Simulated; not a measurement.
Single-point calculation, with input and output: CF3

- system: CF3, multiplicity 2
- method: UHF-MP2, frozen core/def2-QZVPP

The geometry comes from this level: PBE0-D4/def2-TZVP.

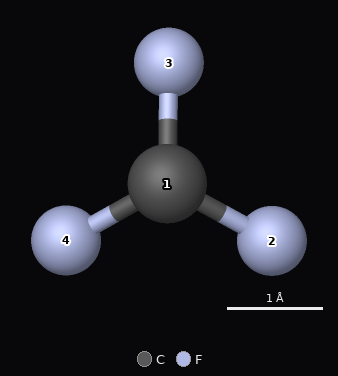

*The structure as given in the input (ball-and-stick view, seen on its broad side; atoms are numbered from 1 in the order of the input).*

Bond lengths as drawn: C–F 1.31 Å.

Results in brief

- outcome: converged
- total energy: −9177.0846 eV
- mean-field energy: −9151.1635 eV
- ⟨S²⟩: 0.754
- SCF solution under orbital rotations: stable
- hardware: 8 threads of Arm Neoverse V1, 23 GiB of memory available, shared host
- wall time: 2.2 s (CPU time 15 s)
- peak memory: 0.59 GiB

Input
```yaml
crystal:
  periodic: [false, false, false]
  atoms:
    - {symbol: C, position_ang: [-0.695799, 0.381052, -0.198793]}
    - {symbol: F, position_ang: [-1.736463, -0.348925, 0.128805]}
    - {symbol: F, position_ang: [-0.561713, 0.465890, -1.501869]}
    - {symbol: F, position_ang: [-0.750688, 1.569872, 0.355163]}
basis:
  gaussian: {orbitals: "def2-QZVPP.json"}
magnetization: {spin_polarized: true, initial_magnetization: 1}
correlation: {method: mp2}
scf: {omitted_lower_state_checks: [cluster_reference]}
```

Run as:
```bash
dft run in.yaml --threads 8 --pin off --events-out ev --progress --plain --max-ram 19148MiB
```

What the program printed
```
Functional definition: HF
  name "HF"
  cite "Fock, Z. Phys. 61, 126 (1930) doi:10.1007/BF01340294"
  parent pbe
  exchange = exact_x
  correlation = 0
these checks for a lower state are left out or cut short: cluster_reference
1472 factors; integrals over basis functions are off by at most 4.7e-4 eV
mean field evaluation 1: about -9148.1935 eV, gradient 2.8e1 eV
mean field evaluation 2: about -9148.1953 eV, gradient 2.8e1 eV
mean field evaluation 4: about -9151.0621 eV, gradient 3.0e0 eV
mean field evaluation 8: about -9151.1629 eV, gradient 2.1e-1 eV
mean field -9151.16354296 eV, -336.2990573222 hartree, gradient 1.5e-6 eV, S^2 0.754243; 0 other end points of the search recorded, 0 dependent functions left out
4 core orbitals not correlated: weight in the atoms' cores, before any rotation towards them, 1.000 or more for the frozen orbitals, at most 0.000 for the correlated occupied ones
reference -9151.16354296 eV, -336.2990573222 hartree; 13, 12 occupied and 211, 212 virtual orbitals, 1472 factors
second order -25.92108147 eV of doubles, -0.00000000 eV of singles
Total energy: -9177.08462442 eV, -337.2516394962 hartree
Checks for a lower state left out: cluster_reference
```
